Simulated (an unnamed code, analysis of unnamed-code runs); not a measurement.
**A hop of S in MgIn2S4 (Fd-3m), charge 0**

Wanted: path and barrier of a jump of S in MgIn2S4 (Fd-3m) at charge 0. The case: V_S hop (3.6 Å), in a cell of 56 host atoms with 1 S taken out.

Program: the unnamed code. Level of theory: plane-wave PAW DFT, PBEsol; nudged elastic band between two relaxed defect structures. Results are calculated unless marked as measured.

## 1. Starting point

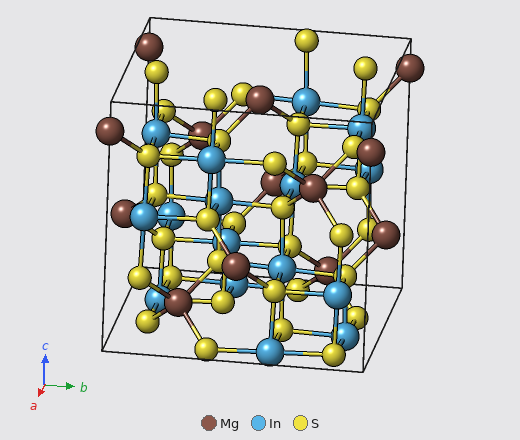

Start, viewed slightly off an axis; magnesium brown, indium blue, sulfur yellow. Bonds to atoms that aren't drawn are left out. Some periodic images of atoms are drawn too.

The cell holds 55 atoms: 8 Mg, 16 In and 31 S. Its edges and angles: a = 10.758 Å, b = 10.758 Å, c = 10.758 Å, α = 90.0°, β = 90.0°, γ = 90.0°. It derives from MgIn2S4 (space group Fd-3m). Nearest the centre at fractional (0.750, 0.750, 0.368): S32 at 1.79 Å, In20 at 1.90 Å, In24 at 1.90 Å, S36 at 3.10 Å, S48 at 3.10 Å, In12 at 3.23 Å, In16 at 3.23 Å, S28 at 3.36 Å.

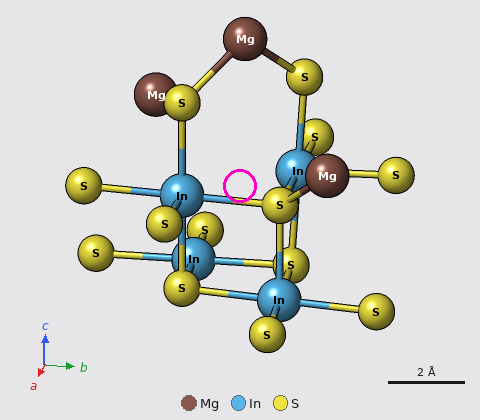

The atoms within 5 Å of the centre. A ring marks the middle of the ideal hop wherever no atom is near it. Bonds to atoms that aren't drawn are left out.

The cell's shortest repeat is 10.8 Å.

## 2. Relaxation of the start point, charge 0

The ends come first: from an unrelaxed start the top is counted from too high an energy, and the barrier comes out too low. Small random displacements break the symmetry of the ideal sites, so that the defect can distort if it gains by it.

The input, q0.start/input.yaml:

```yaml
crystal:
  lattice:
    - [10.75817517, 0.0, 0.0]
    - [0.0, 10.75817517, 0.0]
    - [0.0, 0.0, 10.75817517]
  atoms:
    - { symbol: Mg, position: [0.0, 0.0, 0.5] }
    - { symbol: Mg, position: [0.0, 0.5, 0.0] }
    - { symbol: Mg, position: [0.5, 0.0, 0.0] }
    - { symbol: Mg, position: [0.5, 0.5, 0.5] }
    - { symbol: Mg, position: [0.25, 0.25, 0.75] }
    - { symbol: Mg, position: [0.25, 0.75, 0.25] }
    - { symbol: Mg, position: [0.75, 0.25, 0.25] }
    - { symbol: Mg, position: [0.75, 0.75, 0.75] }
    - { symbol: In, position: [0.125, 0.125, 0.125] }
    - { symbol: In, position: [0.125, 0.625, 0.625] }
    - { symbol: In, position: [0.625, 0.125, 0.625] }
    - { symbol: In, position: [0.625, 0.625, 0.125] }
    - { symbol: In, position: [0.375, 0.375, 0.125] }
    - { symbol: In, position: [0.375, 0.875, 0.625] }
    - { symbol: In, position: [0.875, 0.375, 0.625] }
    - { symbol: In, position: [0.875, 0.875, 0.125] }
    - { symbol: In, position: [0.375, 0.125, 0.375] }
    - { symbol: In, position: [0.375, 0.625, 0.875] }
    - { symbol: In, position: [0.875, 0.125, 0.875] }
    - { symbol: In, position: [0.875, 0.625, 0.375] }
    - { symbol: In, position: [0.125, 0.375, 0.375] }
    - { symbol: In, position: [0.125, 0.875, 0.875] }
    - { symbol: In, position: [0.625, 0.375, 0.875] }
    - { symbol: In, position: [0.625, 0.875, 0.375] }
    - { symbol: S, position: [0.38230709, 0.11769291, 0.61769291] }
    - { symbol: S, position: [0.38230709, 0.61769291, 0.11769291] }
    - { symbol: S, position: [0.88230709, 0.11769291, 0.11769291] }
    - { symbol: S, position: [0.88230709, 0.61769291, 0.61769291] }
    - { symbol: S, position: [0.36769291, 0.36769291, 0.36769291] }
    - { symbol: S, position: [0.36769291, 0.86769291, 0.86769291] }
    - { symbol: S, position: [0.86769291, 0.36769291, 0.86769291] }
    - { symbol: S, position: [0.86769291, 0.86769291, 0.36769291] }
    - { symbol: S, position: [0.36769291, 0.13230709, 0.13230709] }
    - { symbol: S, position: [0.36769291, 0.63230709, 0.63230709] }
    - { symbol: S, position: [0.86769291, 0.13230709, 0.63230709] }
    - { symbol: S, position: [0.86769291, 0.63230709, 0.13230709] }
    - { symbol: S, position: [0.11769291, 0.11769291, 0.88230709] }
    - { symbol: S, position: [0.11769291, 0.61769291, 0.38230709] }
    - { symbol: S, position: [0.61769291, 0.11769291, 0.38230709] }
    - { symbol: S, position: [0.61769291, 0.61769291, 0.88230709] }
    - { symbol: S, position: [0.38230709, 0.38230709, 0.88230709] }
    - { symbol: S, position: [0.38230709, 0.88230709, 0.38230709] }
    - { symbol: S, position: [0.88230709, 0.38230709, 0.38230709] }
    - { symbol: S, position: [0.88230709, 0.88230709, 0.88230709] }
    - { symbol: S, position: [0.13230709, 0.36769291, 0.13230709] }
    - { symbol: S, position: [0.13230709, 0.86769291, 0.63230709] }
    - { symbol: S, position: [0.63230709, 0.36769291, 0.63230709] }
    - { symbol: S, position: [0.63230709, 0.86769291, 0.13230709] }
    - { symbol: S, position: [0.13230709, 0.13230709, 0.36769291] }
    - { symbol: S, position: [0.13230709, 0.63230709, 0.86769291] }
    - { symbol: S, position: [0.63230709, 0.13230709, 0.86769291] }
    - { symbol: S, position: [0.11769291, 0.38230709, 0.61769291] }
    - { symbol: S, position: [0.11769291, 0.88230709, 0.11769291] }
    - { symbol: S, position: [0.61769291, 0.38230709, 0.11769291] }
    - { symbol: S, position: [0.61769291, 0.88230709, 0.61769291] }
basis:
  ecutwfc: 420
  xc_grid: 2
hamiltonian:
  xc: pbesol
kpoints:
  mp_grid: { grid: [1, 1, 1], shift: [0.25, 0.25, 0.25] }
scf:
  occupations: { method: fixed }
  max_iter: 150
output:
  forces: true
relax:
  f_tol: 0.02
  max_steps: 70
  random_displacement: { amplitude: 0.03, seed: 6464 }
```

Run with:

```console
$ dft run input.yaml --threads 32 --pin off --max-ram 84787MiB --backend cuda --events-out ev --progress --plain --runs-dir out --max-vram 78GiB
```

Numbers of over 12 decimals in the logs are rounded to 6 here.

Output:

```text
[... repeated set-up lines and file paths are left out, and long positions are rounded to six places ...]
The last accepted step is kept in <dir> (removed where the run ends without a failure and the disk answers)
Engine: dft, aarch64-unknown-linux-gnu
Pseudopotentials: kind: paw
Pseudopotential: Mg, paw, valence charge 10, recommended cutoff 420 eV (normal), Mg.paw
Pseudopotential: In, paw, valence charge 13, recommended cutoff 420 eV (normal), In.paw
Pseudopotential: S, paw, valence charge 6, recommended cutoff 420 eV (normal), S.paw
Functional definition: PBEsol
  exchange = pbesol_x
  correlation = pbesol_c
[...]
Crystal: 55 atoms, lattice volume = 1245.133 Å³
Basis set: ecut = 420 eV, 24303 PW (Γ), exchange–correlation on 144×144×144 points (8 copies of the dense FFT grid, shifted against one another)
Bands: 292, of which v1, the nominal top of the filled ones, is band 237 counted from 1 (236 counted from 0)
Symmetry: 1 space group operations
k-points: 1
Non-local potential: Mg, projectors of the file, l = 0: 3, l = 1: 2, l = 2: 1
Non-local potential: In, projectors of the file, l = 0: 2, l = 1: 2, l = 2: 2, l = 3: 2
Non-local potential: S, projectors of the file, l = 0: 2, l = 1: 2, l = 2: 2
PAW form: soft (Blöchl's): semilocal exchange-correlation on the pseudo side does not see the compensation charge
PAW frozen core: Mg, regenerated for the run's functional, and the local potential with it (the file was generated under x = pbe(κ = 0.804, μ = 0.219515), c = pbe(β = 0.066725))
PAW frozen core: In, regenerated for the run's functional, and the local potential with it (the file was generated under x = pbe(κ = 0.804, μ = 0.219515), c = pbe(β = 0.066725))
PAW frozen core: S, regenerated for the run's functional, and the local potential with it (the file was generated under x = pbe(κ = 0.804, μ = 0.219515), c = pbe(β = 0.066725))
PAW one-centre angular grid: Mg, 110 points (default); XC on 64 Gauss nodes
PAW one-centre angular grid: In, 590 points (default); XC on 64 Gauss nodes
PAW one-centre angular grid: S, 110 points (default); XC on 64 Gauss nodes
Initial density: superposition of atomic densities (neutral atoms: chi_scale 0, normalization atom), corrected by the library's trained network
Initial wavefunctions: pseudopotential atomic-orbital guess
[...]
Functional: x = pbesol(κ = 0.804, μ = 0.123457), c = pbesol(β = 0.046)
SCF iter   1: F=—  HF=-131178.890908 eV  |F-HF|=—  |Δ(HF+E_count)|=         —  Δρ=5.57e-3  dr2=1.11e0  ethr=1.77e-3  ⟨swp⟩=5.0  Hψ=836  notcnv=0  defer=51
preconditioner: auto → Resta (q_TF=auto, 2.323 Å⁻¹)  ε∞=3.8  [insulator: Δε(μ)=0.864 eV  Ē_g=12.833 eV  n_scr=250 (ndim 8)  ℏωp=21.3 eV  f_vac=0.028  ε∞_Penn≈3.8]
SCF iter   2: F=—  HF=-131178.642521 eV  |F-HF|=—  |Δ(HF+E_count)|=   2.48e-1  Δρ=2.30e-3  dr2=1.47e-1  ethr=2.35e-4  ⟨swp⟩=4.0  Hψ=436  notcnv=0  defer=53
[...]
SCF iter   7: F=-131178.603066 eV  HF=-131178.603067 eV  |F-HF|=6.95e-7  |Δ(HF+E_count)|=   5.91e-6  Δρ=7.19e-6  dr2=1.77e-6  ethr=2.11e-9  ⟨swp⟩=4.0  Hψ=771  notcnv=0
SCF 1 converged in 7 iterations: F = -131178.603066 eV  dr2 = 1.77e-6
  greatest PAW one-centre occupation: 1.000 electrons in one spin orbital (limit 2), on the Mg atom at site 6 (counted from 0), in its partial waves of l = 0
relax step   1: F+E_penalty+E_count = -131178.60306595 eV  Δ(F+E_penalty+E_count) = +0.000e0 eV  max|allowed force component| = 3.495e-1 eV/Å  Δτ_max = 0.0000 Å  (7 SCF iters, dr2 threshold 1.00e-5 eV, accepted)
[... the SCF cycles and remarks between the steps are left out from here to the last step ...]
relax step   2: F+E_penalty+E_count = -131178.83288693 eV  Δ(F+E_penalty+E_count) = -2.298e-1 eV  max|allowed force component| = 2.534e-1 eV/Å  Δτ_max = 0.1614 Å  (7 SCF iters, dr2 threshold 7.63e-6 eV, accepted)
relax step   3: F+E_penalty+E_count = -131178.91762558 eV  Δ(F+E_penalty+E_count) = -8.474e-2 eV  max|allowed force component| = 1.134e-1 eV/Å  Δτ_max = 0.0481 Å  (6 SCF iters, dr2 threshold 4.01e-6 eV, accepted)
relax step   5: F+E_penalty+E_count = -131178.93752876 eV  Δ(F+E_penalty+E_count) = -5.052e-3 eV  max|allowed force component| = 7.386e-2 eV/Å  Δτ_max = 0.0275 Å  (6 SCF iters, dr2 threshold 8.01e-7 eV, accepted)
relax step   7: F+E_penalty+E_count = -131178.97055864 eV  Δ(F+E_penalty+E_count) = -2.922e-2 eV  max|allowed force component| = 2.670e-1 eV/Å  Δτ_max = 0.1992 Å  (6 SCF iters, dr2 threshold 1.29e-5 eV, accepted)
relax step   9: F+E_penalty+E_count = -131179.01534398 eV  Δ(F+E_penalty+E_count) = -4.479e-2 eV  max|allowed force component| = 1.817e-1 eV/Å  Δτ_max = 0.0968 Å  (8 SCF iters, accepted)
relax step  11: F+E_penalty+E_count = -131179.08482683 eV  Δ(F+E_penalty+E_count) = -2.534e-2 eV  max|allowed force component| = 1.765e-1 eV/Å  Δτ_max = 0.1460 Å  (7 SCF iters, dr2 threshold 1.15e-6 eV, accepted)
relax step  13: F+E_penalty+E_count = -131179.18098548 eV  Δ(F+E_penalty+E_count) = -7.077e-2 eV  max|allowed force component| = 1.589e-1 eV/Å  Δτ_max = 0.1953 Å  (5 SCF iters, dr2 threshold 2.55e-5 eV, accepted)
relax step  15: F+E_penalty+E_count = -131179.26448588 eV  Δ(F+E_penalty+E_count) = -4.735e-3 eV  max|allowed force component| = 3.271e-1 eV/Å  Δτ_max = 0.2000 Å  (5 SCF iters, dr2 threshold 8.25e-5 eV, accepted)
relax step  17: F+E_penalty+E_count = -131179.30088170 eV  Δ(F+E_penalty+E_count) = -5.298e-3 eV  max|allowed force component| = 5.886e-2 eV/Å  Δτ_max = 0.0833 Å  (5 SCF iters, dr2 threshold 1.47e-5 eV, accepted)
relax step  19: F+E_penalty+E_count = -131179.30468901 eV  Δ(F+E_penalty+E_count) = -6.836e-4 eV  max|allowed force component| = 2.430e-2 eV/Å  Δτ_max = 0.0302 Å  (7 SCF iters, accepted)
[...]
relax step  21: F+E_penalty+E_count = -131179.30513527 eV  Δ(F+E_penalty+E_count) = -4.463e-4 eV  max|allowed force component| = 9.233e-3 eV/Å  Δτ_max = 0.0064 Å  (6 SCF iters, accepted)
[...]
max |Σ_I F_I| component: 5.09e-5 eV/Å
--- Relaxed structure (21 steps of the walk, 19 accepted, 0 SCFs on fresh bases) ---
  F+E_penalty+E_count = -131179.30513527 eV   max|allowed force component| = 9.233e-3 eV/Å
  atoms:
    - { symbol: Mg, position: [-0.002215, -0.001184, 0.495854] }
    - { symbol: Mg, position: [-0.001816, 0.503622, 0.001612] }
    [... 1 atom left out ...]
    - { symbol: Mg, position: [0.508466, 0.502680, 0.497270] }
    [... 7 atoms left out ...]
    - { symbol: In, position: [0.633684, 0.628480, 0.096652] }
    [... 3 atoms left out ...]
    - { symbol: In, position: [0.884818, 0.864620, 0.135880] }
    [... 3 atoms left out ...]
    - { symbol: In, position: [0.770165, 0.603874, 0.395468] }
    [... 3 atoms left out ...]
    - { symbol: In, position: [0.632811, 0.900819, 0.372444] }
    [... 3 atoms left out ...]
    - { symbol: S, position: [0.880822, 0.614445, 0.617506] }
    [... 3 atoms left out ...]
    - { symbol: S, position: [0.862720, 0.855349, 0.374958] }
    [... 3 atoms left out ...]
    - { symbol: S, position: [0.863345, 0.625345, 0.144975] }
    [... 11 atoms left out ...]
    - { symbol: S, position: [0.635631, 0.864778, 0.134935] }
    [... 6 atoms left out ...]
    - { symbol: S, position: [0.620862, 0.882747, 0.614787] }
```

Wall time 9.2 s (1 × NVIDIA GB200 with 32 threads of Arm Neoverse V2, shared host); peak memory 1.2 GiB.

Relaxation path:

```tsv
step	energy less that of the first step (eV)	largest force component (eV/Å)
1	0.0000	0.3495
3	-0.3146	0.1134
5	-0.3345	0.0739
7	-0.3675	0.2670
9	-0.4123	0.1817
11	-0.4818	0.1765
13	-0.5779	0.1589
15	-0.6614	0.3271
17	-0.6978	0.0589
19	-0.7016	0.0243
21	-0.7021	0.0092
```

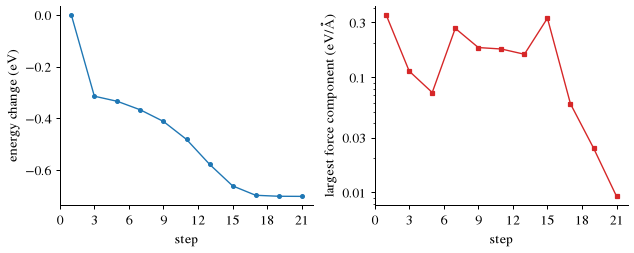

Energy and largest force along the relaxation.

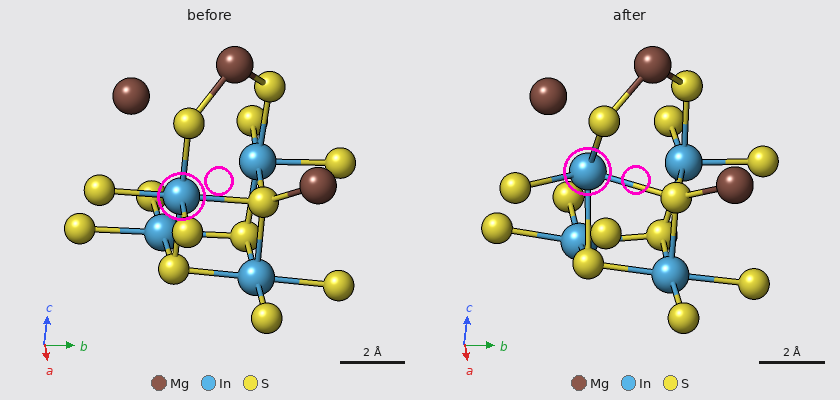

Before and after: the atoms that start within 5 Å of the centre. In20, which moves most, is ringed if it is among them. A ring with no atom in it marks the middle of the ideal hop. Bonds to atoms that aren't drawn are left out.

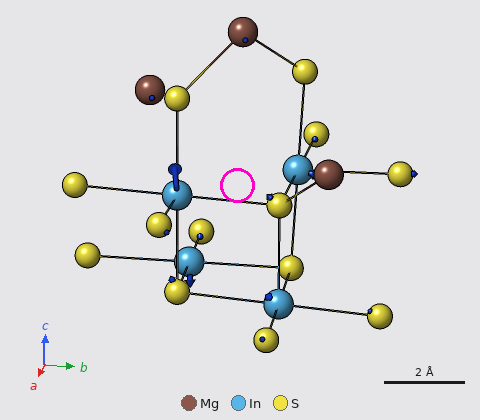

Displacements in the relaxation from the typed sites near the centre, exaggerated, the mean shift taken out; the longest in the cell stands for 1.18 Å. A ring marks the middle of the ideal hop wherever no atom is near it. Bonds to atoms that aren't drawn are left out.

The atoms that moved most (Å, from the sites as typed, ahead of the random displacement, the mean shift of all atoms taken out):

```tsv
atom	dx	dy	dz	length
In20	-1.132	-0.227	0.222	1.176
In12	0.089	0.037	-0.303	0.318
In24	0.080	0.278	-0.026	0.290
In16	0.101	-0.112	0.119	0.192
In10	-0.023	0.058	-0.169	0.180
S40	-0.016	-0.013	-0.177	0.178
In21	-0.018	0.160	-0.054	0.170
S32	-0.058	-0.133	0.080	0.165
```

Neighbours of S32 at the end:

```tsv
atom	distance (Å)
Mg1	2.487
In24	2.521
In16	2.585
In20	2.891
S36	3.499
S48	3.556
S55	3.676
S38	3.677
S28	3.683
```

This step gave:

| Property | Result |
| --- | --- |
| free energy | -131179.3051 eV |
| r.m.s. move of the farther half of the atoms | 0.07160 Å |
| largest move from the ideal geometry of this structure, a common shift of the far atoms taken out | 1.194 Å |

The relaxation gained 0.702 eV and ended with a largest force component of 0.0092 eV/Å.

(Part 1 of 3 ends here.)

[Logs are printed without paths, hosts, clocks, repeated set-up lines and the standing remarks that a program may print on its own settings, such as how far it seeks lower states.]

[Hosts, paths, dates, database ids (printed as entryN), source tags and the programs' standing remarks are cut or masked in the printed files.]
